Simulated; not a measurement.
**LuHf₇O₁₆ (charge −1): geometry relaxation (part 1 of 3)**

- system: LuHf₇O₁₆ (defect cell, 24 atoms in the cell, total charge −1)
- method: DFT PBEsol, scalar-relativistic, plane waves, PAW, no spin polarisation

The structure derives from a Materials Project entry. It belongs to a series of runs on one base structure; here: Lu_Hf, charge -1, atoms relaxed at the host's cell.

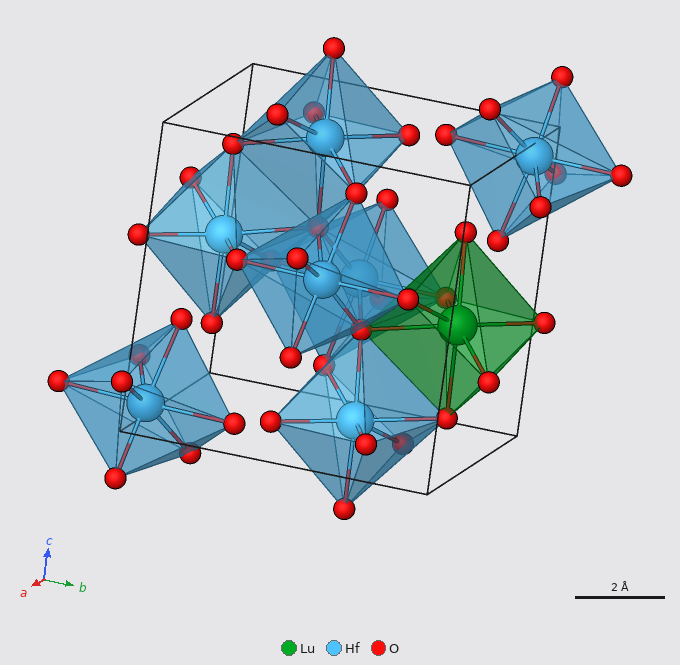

The structure as given in the input (polyhedral view of the cell of the calculation, seen slightly off an axis; polyhedra are completed across the faces of the cell). An atom can appear more than once, as a periodic image.

## Input file
```yaml
crystal:
  lattice:
    - [4.217284553, 0.0, 5.1949679224]
    - [-5.0956762374, 5.1770571823, 0.0019234264]
    - [-5.0956762374, -5.1770571823, 0.0019234264]
  atoms:
    - { symbol: Lu, position: [0.7076432979, 0.9457513635, 0.4814205473] }
    - { symbol: Hf, position: [0.7099649255, 0.4451580122, 0.985856757] }
    - { symbol: Hf, position: [0.7936125951, 0.0154059798, 0.0560997625] }
    - { symbol: Hf, position: [0.7908915083, 0.5193241147, 0.5577829546] }
    - { symbol: Hf, position: [0.2916504955, 0.5561825178, 0.0149145322] }
    - { symbol: Hf, position: [0.2923800884, 0.0591943299, 0.516149314] }
    - { symbol: Hf, position: [0.208381821, 0.4848509232, 0.443440762] }
    - { symbol: Hf, position: [0.2086130198, 0.9853465055, 0.9418203619] }
    - { symbol: O, position: [0.9918371185, 0.1430649003, 0.3909376359] }
    - { symbol: O, position: [0.9813695441, 0.6381154394, 0.8966433682] }
    - { symbol: O, position: [0.50941554, 0.5920465896, 0.3567949695] }
    - { symbol: O, position: [0.5232163474, 0.1084276454, 0.861500506] }
    - { symbol: O, position: [0.0169713037, 0.3628569226, 0.1022157525] }
    - { symbol: O, position: [0.0279091869, 0.8606395767, 0.6083082558] }
    - { symbol: O, position: [0.4764523449, 0.8928721866, 0.1254864266] }
    - { symbol: O, position: [0.4830041709, 0.4026112242, 0.6455985506] }
    - { symbol: O, position: [0.327744159, 0.7988109858, 0.4681229402] }
    - { symbol: O, position: [0.3423418982, 0.303217506, 0.9690145949] }
    - { symbol: O, position: [0.1555470687, 0.5255082379, 0.6965209206] }
    - { symbol: O, position: [0.1618311735, 0.0261883338, 0.1970222388] }
    - { symbol: O, position: [0.6613059671, 0.6965360925, 0.0363771089] }
    - { symbol: O, position: [0.6534523859, 0.2052648665, 0.5318055877] }
    - { symbol: O, position: [0.8458096895, 0.9665105222, 0.8123367137] }
    - { symbol: O, position: [0.8386543502, 0.4661152241, 0.3038294385] }
  host:
    lattice:
      - [5.0956762374, 0.0, -0.0019234264]
      - [0.0, 5.1770571823, 0.0]
      - [-0.8783916844, 0.0, 5.1968913487]
    atoms:
      - { symbol: Hf, position: [0.2771467365, 0.4570458329, 0.7081795837] }
      - { symbol: Hf, position: [0.7228532635, 0.9570458329, 0.7918204163] }
      - { symbol: Hf, position: [0.7228532635, 0.5429541671, 0.2918204163] }
      - { symbol: Hf, position: [0.2771467365, 0.0429541671, 0.2081795837] }
      - { symbol: O, position: [0.4471346451, 0.7418166537, 0.9799930223] }
      - { symbol: O, position: [0.5528653549, 0.2418166537, 0.5200069777] }
      - { symbol: O, position: [0.5528653549, 0.2581833463, 0.0200069777] }
      - { symbol: O, position: [0.4471346451, 0.7581833463, 0.4799930223] }
      - { symbol: O, position: [0.0712348771, 0.3373418005, 0.3408778819] }
      - { symbol: O, position: [0.9287651229, 0.8373418005, 0.1591221181] }
      - { symbol: O, position: [0.9287651229, 0.6626581995, 0.6591221181] }
      - { symbol: O, position: [0.0712348771, 0.1626581995, 0.8408778819] }
total_charge: -1
basis:
  ecutwfc: 420
  xc_grid: 2
kpoints:
  mp_grid: { grid: [2, 2, 2], shift: [0.5, 0.5, 0.5] }
hamiltonian:
  xc: pbesol
scf:
  occupations: { method: gaussian, width: 0.02 }
output:
  forces: true
  stress: false
  eigenvalues: true
  charged_corrections:
    defect_position: [0.70817958, 0.94403934, 0.48699351]
    epsilon: [[20.6256, 0.0, 1.3529], [0.0, 18.8206, 0.0], [1.3529, 0.0, 15.2574]]
  write_density: true
  write_potential: true
  elf: true
  volumetric_format: npy
relax:
  adjacent_minimum: "off"
  f_tol: 0.03
  max_steps: 40
```

Run as:
```bash
dft run input.yaml --threads 8 --pin off --max-ram 16384MiB --backend cpu --events-out ev --progress --plain --runs-dir out
```

## What the program printed
```
Engine: dft, aarch64-unknown-linux-gnu
Pseudopotentials: kind: paw
Pseudopotential: Lu, paw, valence charge 25, recommended cutoff 420 eV (normal), Lu.paw
Pseudopotential: Hf, paw, valence charge 26, recommended cutoff 420 eV (normal), Hf.paw
Pseudopotential: O, paw, valence charge 6, recommended cutoff 420 eV (normal), O.paw
Functional definition: PBEsol
  exchange = pbesol_x
  correlation = pbesol_c
Crystal: 24 atoms, lattice volume = 274.177 Å³
Basis set: ecut = 420 eV, 5369 PW (Γ), exchange–correlation on 90×100×100 points (8 copies of the dense FFT grid, shifted against one another)
Bands: 183, of which v1, the nominal top of the filled ones, is band 152 counted from 1 (151 counted from 0)
Symmetry: 1 space group operations
Space group: P1 (ITA 1), of the structure as read, at distance tolerance 6.5e-5 Å
k-points: 4 of 8 (time reversal used)
Non-local potential: Lu, projectors of the file, l = 0: 3, l = 1: 2, l = 2: 2, l = 3: 3
Non-local potential: Hf, projectors of the file, l = 0: 3, l = 1: 2, l = 2: 2, l = 3: 3
Non-local potential: O, projectors of the file, l = 0: 2, l = 1: 2, l = 2: 1
PAW form: soft (Blöchl's): semilocal exchange-correlation on the pseudo side does not see the compensation charge
PAW frozen core: Lu, regenerated for the run's functional, and the local potential with it (the file was generated under x = pbe(κ = 0.804, μ = 0.2195149727645171), c = pbe(β = 0.06672455060314922))
PAW frozen core: Hf, regenerated for the run's functional, and the local potential with it (the file was generated under x = pbe(κ = 0.804, μ = 0.2195149727645171), c = pbe(β = 0.06672455060314922))
PAW frozen core: O, regenerated for the run's functional, and the local potential with it (the file was generated under x = pbe(κ = 0.804, μ = 0.2195149727645171), c = pbe(β = 0.06672455060314922))
PAW one-centre angular grid: Lu, 590 points (default); XC on 64 Gauss nodes
PAW one-centre angular grid: Hf, 590 points (default); XC on 64 Gauss nodes
PAW one-centre angular grid: O, 110 points (default); XC on 64 Gauss nodes
Initial density: superposition of atomic densities (neutral atoms scaled as one to the charged cell's electrons: chi_scale 0, normalization atom), corrected by the library's trained network
Initial wavefunctions: pseudopotential atomic-orbital guess
Functional: x = pbesol(κ = 0.804, μ = 0.12345679012345678), c = pbesol(β = 0.046)
SCF iter   1: F=—  HF=-132799.627930 eV  |F-HF|=—  |Δ(HF+E_count)|=         —  Δρ=2.26e-2  dr2=1.03e0  ethr=1.77e-3  ⟨swp⟩=5.0  Hψ=2986  notcnv=0  defer=2
preconditioner: auto → Resta (q_TF=auto, 2.776 Å⁻¹)  ε∞=5.8  [insulator: Δε(μ)=4.096 eV  Ē_g=17.427 eV  σ=0.020 eV  W_gap=1.00  n_scr=100 (ndim 8)  ℏωp=38.1 eV  f_vac=0.079  D(μ)=0.00/eV (n_scr^D=0)  ε∞_Penn≈5.8]
SCF iter   2: F=—  HF=-132799.272900 eV  |F-HF|=—  |Δ(HF+E_count)|=   3.55e-1  Δρ=6.90e-3  dr2=1.47e-1  ethr=3.39e-4  ⟨swp⟩=2.8  Hψ=1475  notcnv=0  defer=106
SCF iter   3: F=—  HF=-132799.210755 eV  |F-HF|=—  |Δ(HF+E_count)|=   6.21e-2  Δρ=4.37e-3  dr2=5.84e-2  ethr=4.83e-5  ⟨swp⟩=3.2  Hψ=1324  notcnv=0  defer=106
SCF iter   4: F=—  HF=-132799.185924 eV  |F-HF|=—  |Δ(HF+E_count)|=   2.48e-2  Δρ=1.71e-3  dr2=9.44e-3  ethr=1.92e-5  ⟨swp⟩=3.0  Hψ=2024  notcnv=0  defer=106
SCF iter   5: F=—  HF=-132799.186730 eV  |F-HF|=—  |Δ(HF+E_count)|=   8.07e-4  Δρ=1.08e-3  dr2=2.43e-3  ethr=3.10e-6  ⟨swp⟩=3.0  Hψ=1394  notcnv=0  defer=106
SCF iter   6: F=—  HF=-132799.188558 eV  |F-HF|=—  |Δ(HF+E_count)|=   1.83e-3  Δρ=6.60e-4  dr2=1.10e-3  ethr=8.01e-7  ⟨swp⟩=2.8  Hψ=1230  notcnv=0  defer=106
SCF iter   7: F=—  HF=-132799.187824 eV  |F-HF|=—  |Δ(HF+E_count)|=   7.34e-4  Δρ=1.35e-4  dr2=8.48e-5  ethr=3.63e-7  ⟨swp⟩=2.0  Hψ=1234  notcnv=0  defer=106
SCF iter   8: F=-132799.187871 eV  HF=-132799.187875 eV  |F-HF|=4.01e-6  |Δ(HF+E_count)|=   5.04e-5  Δρ=7.39e-5  dr2=1.63e-5  ethr=7.40e-9  ⟨swp⟩=21.2  Hψ=11079  notcnv=0
SCF 1 converged in 8 iterations: F = -132799.187871 eV  dr2 = 1.63e-5
  greatest PAW one-centre occupation: 0.999 electrons in one spin orbital (limit 2), on the Hf atom at site 2 (counted from 0), in its partial waves of l = 3
relax step   1: F+E_penalty+E_count = -132799.18787053 eV  Δ(F+E_penalty+E_count) = +0.000e0 eV  max|allowed force component| = 9.195e-1 eV/Å  Δτ_max = 0.0000 Å  (8 SCF iters, dr2 threshold 2.25e-5 eV, accepted)
Initial density: handed on by an earlier stage of this run
Initial wavefunctions: those handed on with the density
iter 1 solved again at ethr=1.20e-5 eV; its pass at ethr=3.10e-3 eV (dr2=3.65e-2 eV) is discarded
SCF iter   1: F=—  HF=-132799.260862 eV  |F-HF|=—  |Δ(HF+E_count)|=         —  Δρ=5.35e-3  dr2=3.47e-2  ethr=1.20e-5  ⟨swp⟩=2.2  Hψ=2241  notcnv=0  defer=102
preconditioner: auto → Resta (q_TF=auto, 2.776 Å⁻¹)  ε∞=5.6  [insulator: Δε(μ)=4.383 eV  Ē_g=17.718 eV  σ=0.020 eV  W_gap=1.00  n_scr=100 (ndim 8)  ℏωp=38.1 eV  f_vac=0.070  D(μ)=0.00/eV (n_scr^D=0)  ε∞_Penn≈5.6]
SCF iter   2: F=—  HF=-132799.253968 eV  |F-HF|=—  |Δ(HF+E_count)|=   6.89e-3  Δρ=2.49e-3  dr2=6.29e-3  ethr=1.14e-5  ⟨swp⟩=2.0  Hψ=1092  notcnv=0  defer=102
SCF iter   3: F=—  HF=-132799.252862 eV  |F-HF|=—  |Δ(HF+E_count)|=   1.11e-3  Δρ=9.60e-4  dr2=1.30e-3  ethr=2.07e-6  ⟨swp⟩=2.0  Hψ=1232  notcnv=0  defer=102
SCF iter   4: F=—  HF=-132799.252714 eV  |F-HF|=—  |Δ(HF+E_count)|=   1.48e-4  Δρ=1.89e-4  dr2=1.68e-4  ethr=4.27e-7  ⟨swp⟩=2.0  Hψ=1234  notcnv=0  defer=102
SCF iter   5: F=-132799.252702 eV  HF=-132799.252718 eV  |F-HF|=1.58e-5  |Δ(HF+E_count)|=   3.87e-6  Δρ=7.88e-5  dr2=1.71e-5  ethr=1.74e-8  ⟨swp⟩=21.0  Hψ=10159  notcnv=0
SCF 2 converged in 5 iterations: F = -132799.252702 eV  dr2 = 1.71e-5
relax step   2: F+E_penalty+E_count = -132799.25270179 eV  Δ(F+E_penalty+E_count) = -6.483e-2 eV  max|allowed force component| = 2.211e-1 eV/Å  Δτ_max = 0.0396 Å  (5 SCF iters, dr2 threshold 5.28e-5 eV, accepted)
SCF iter   1: F=—  HF=-132799.261334 eV  |F-HF|=—  |Δ(HF+E_count)|=         —  Δρ=1.73e-3  dr2=4.03e-3  ethr=1.70e-5  ⟨swp⟩=4.0  Hψ=1408  notcnv=0  defer=106
preconditioner: auto → Resta (q_TF=auto, 2.776 Å⁻¹)  ε∞=5.6  [insulator: Δε(μ)=4.319 eV  Ē_g=17.705 eV  σ=0.020 eV  W_gap=1.00  n_scr=100 (ndim 8)  ℏωp=38.1 eV  f_vac=0.069  D(μ)=0.00/eV (n_scr^D=0)  ε∞_Penn≈5.6]
SCF iter   2: F=—  HF=-132799.260398 eV  |F-HF|=—  |Δ(HF+E_count)|=   9.36e-4  Δρ=8.50e-4  dr2=8.12e-4  ethr=1.32e-6  ⟨swp⟩=2.0  Hψ=1428  notcnv=0  defer=106
SCF iter   3: F=—  HF=-132799.260228 eV  |F-HF|=—  |Δ(HF+E_count)|=   1.70e-4  Δρ=2.46e-4  dr2=1.03e-4  ethr=2.67e-7  ⟨swp⟩=2.0  Hψ=1202  notcnv=0  defer=106
SCF iter   4: F=—  HF=-132799.260210 eV  |F-HF|=—  |Δ(HF+E_count)|=   1.85e-5  Δρ=7.24e-5  dr2=1.06e-5  ethr=3.38e-8  ⟨swp⟩=3.0  Hψ=1250  notcnv=0  defer=106
SCF iter   5: F=—  HF=-132799.260210 eV  |F-HF|=—  |Δ(HF+E_count)|=   8.06e-7  Δρ=3.23e-5  dr2=2.47e-6  ethr=1.00e-9  ⟨swp⟩=21.5  Hψ=10962  notcnv=0
SCF iter   6: F=-132799.260208 eV  HF=-132799.260209 eV  |F-HF|=1.40e-7  |Δ(HF+E_count)|=   1.72e-6  Δρ=1.59e-5  dr2=5.18e-7  ethr=8.14e-10  ⟨swp⟩=14.2  Hψ=8571  notcnv=0
SCF 3 converged in 6 iterations: F = -132799.260208 eV  dr2 = 5.18e-7
relax step   3: F+E_penalty+E_count = -132799.26020847 eV  Δ(F+E_penalty+E_count) = -7.507e-3 eV  max|allowed force component| = 1.025e-1 eV/Å  Δτ_max = 0.0124 Å  (6 SCF iters, dr2 threshold 3.05e-6 eV, accepted)
SCF iter   1: F=—  HF=-132799.266054 eV  |F-HF|=—  |Δ(HF+E_count)|=         —  Δρ=2.38e-3  dr2=6.04e-3  ethr=7.17e-5  ⟨swp⟩=4.5  Hψ=1409  notcnv=0  defer=102
preconditioner: auto → Resta (q_TF=auto, 2.776 Å⁻¹)  ε∞=5.6  [insulator: Δε(μ)=4.350 eV  Ē_g=17.706 eV  σ=0.020 eV  W_gap=1.00  n_scr=100 (ndim 8)  ℏωp=38.1 eV  f_vac=0.068  D(μ)=0.00/eV (n_scr^D=0)  ε∞_Penn≈5.6]
SCF iter   2: F=—  HF=-132799.265544 eV  |F-HF|=—  |Δ(HF+E_count)|=   5.09e-4  Δρ=1.26e-3  dr2=1.95e-3  ethr=1.99e-6  ⟨swp⟩=2.0  Hψ=1299  notcnv=0  defer=102
SCF iter   3: F=—  HF=-132799.265620 eV  |F-HF|=—  |Δ(HF+E_count)|=   7.54e-5  Δρ=3.79e-4  dr2=3.25e-4  ethr=6.43e-7  ⟨swp⟩=2.0  Hψ=1122  notcnv=0  defer=102
SCF iter   4: F=—  HF=-132799.265578 eV  |F-HF|=—  |Δ(HF+E_count)|=   4.20e-5  Δρ=1.08e-4  dr2=2.99e-5  ethr=1.07e-7  ⟨swp⟩=2.0  Hψ=1210  notcnv=0  defer=102
SCF iter   5: F=—  HF=-132799.265581 eV  |F-HF|=—  |Δ(HF+E_count)|=   2.97e-6  Δρ=3.50e-5  dr2=2.73e-6  ethr=9.85e-9  ⟨swp⟩=2.0  Hψ=1237  notcnv=0  defer=102
SCF iter   6: F=—  HF=-132799.265581 eV  |F-HF|=—  |Δ(HF+E_count)|=   7.01e-8  Δρ=1.54e-5  dr2=5.24e-7  ethr=8.97e-10  ⟨swp⟩=3.0  Hψ=1801  notcnv=0  defer=102
SCF iter   7: F=—  HF=-132799.265581 eV  |F-HF|=—  |Δ(HF+E_count)|=   6.93e-8  Δρ=8.18e-6  dr2=1.68e-7  ethr=1.72e-10  ⟨swp⟩=3.0  Hψ=1328  notcnv=0  defer=102
SCF iter   8: F=-132799.265581 eV  HF=-132799.265581 eV  |F-HF|=3.49e-9  |Δ(HF+E_count)|=   6.98e-9  Δρ=3.24e-6  dr2=3.03e-8  ethr=3.29e-11  ⟨swp⟩=20.0  Hψ=8212  notcnv=0
SCF 4 converged in 8 iterations: F = -132799.265581 eV  dr2 = 3.03e-8
relax step   4: F+E_penalty+E_count = -132799.26558082 eV  Δ(F+E_penalty+E_count) = -5.372e-3 eV  max|allowed force component| = 3.808e-2 eV/Å  Δτ_max = 0.0372 Å  (8 SCF iters, accepted)
SCF iter   1: F=—  HF=-132799.265910 eV  |F-HF|=—  |Δ(HF+E_count)|=         —  Δρ=4.15e-4  dr2=2.49e-4  ethr=3.22e-7  ⟨swp⟩=3.0  Hψ=1898  notcnv=0  defer=102
preconditioner: auto → Resta (q_TF=auto, 2.776 Å⁻¹)  ε∞=5.6  [insulator: Δε(μ)=4.360 eV  Ē_g=17.706 eV  σ=0.020 eV  W_gap=1.00  n_scr=100 (ndim 8)  ℏωp=38.1 eV  f_vac=0.068  D(μ)=0.00/eV (n_scr^D=0)  ε∞_Penn≈5.6]
SCF iter   2: F=—  HF=-132799.265867 eV  |F-HF|=—  |Δ(HF+E_count)|=   4.31e-5  Δρ=2.21e-4  dr2=7.02e-5  ethr=8.19e-8  ⟨swp⟩=2.0  Hψ=920  notcnv=0  defer=102
SCF iter   3: F=—  HF=-132799.265866 eV  |F-HF|=—  |Δ(HF+E_count)|=   3.46e-7  Δρ=5.23e-5  dr2=5.86e-6  ethr=2.31e-8  ⟨swp⟩=3.0  Hψ=1155  notcnv=0  defer=102
SCF iter   4: F=—  HF=-132799.265865 eV  |F-HF|=—  |Δ(HF+E_count)|=   1.03e-6  Δρ=2.14e-5  dr2=1.01e-6  ethr=1.93e-9  ⟨swp⟩=2.5  Hψ=1212  notcnv=0  defer=102
SCF iter   5: F=—  HF=-132799.265865 eV  |F-HF|=—  |Δ(HF+E_count)|=   8.14e-8  Δρ=6.80e-6  dr2=1.33e-7  ethr=3.31e-10  ⟨swp⟩=2.8  Hψ=1234  notcnv=0  defer=102
SCF iter   6: F=-132799.265865 eV  HF=-132799.265865 eV  |F-HF|=8.81e-8  |Δ(HF+E_count)|=   2.59e-9  Δρ=4.10e-6  dr2=4.21e-8  ethr=3.29e-11  ⟨swp⟩=18.0  Hψ=8454  notcnv=0
SCF 5 converged in 6 iterations: F = -132799.265865 eV  dr2 = 4.21e-8
relax step   5: F+E_penalty+E_count = -132799.26586502 eV  Δ(F+E_penalty+E_count) = -2.842e-4 eV  max|allowed force component| = 3.294e-3 eV/Å  Δτ_max = 0.0061 Å  (6 SCF iters, accepted)
```

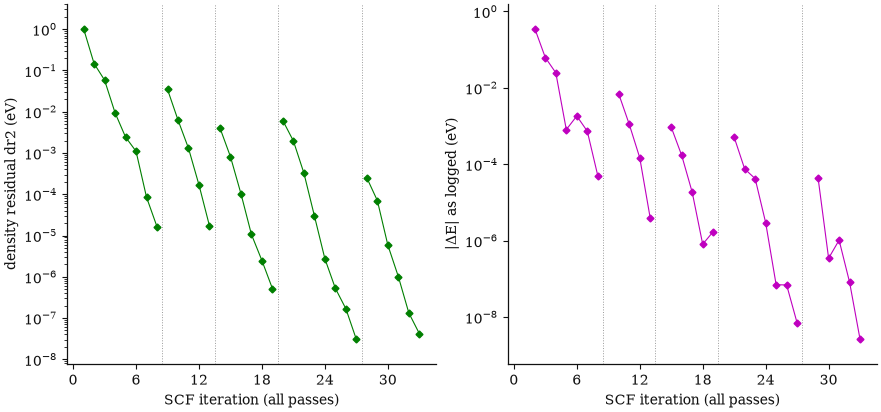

Convergence of the self-consistent field: density residual dr2 and size of the energy change against the SCF iteration. The dotted lines part the SCF passes of the relaxation: geometry steps, rejected trials and re-solves on a re-selected basis. The 5 passes take 5 to 8 iterations each, 33 in all.

Run time: the PBEsol relaxation behind this (24 atoms in its input) took 30 s (wall time) on 8 threads of Arm Neoverse V2, with a peak memory of 1.3 GiB. The machine was shared, so the time is rough. The program was a development build.
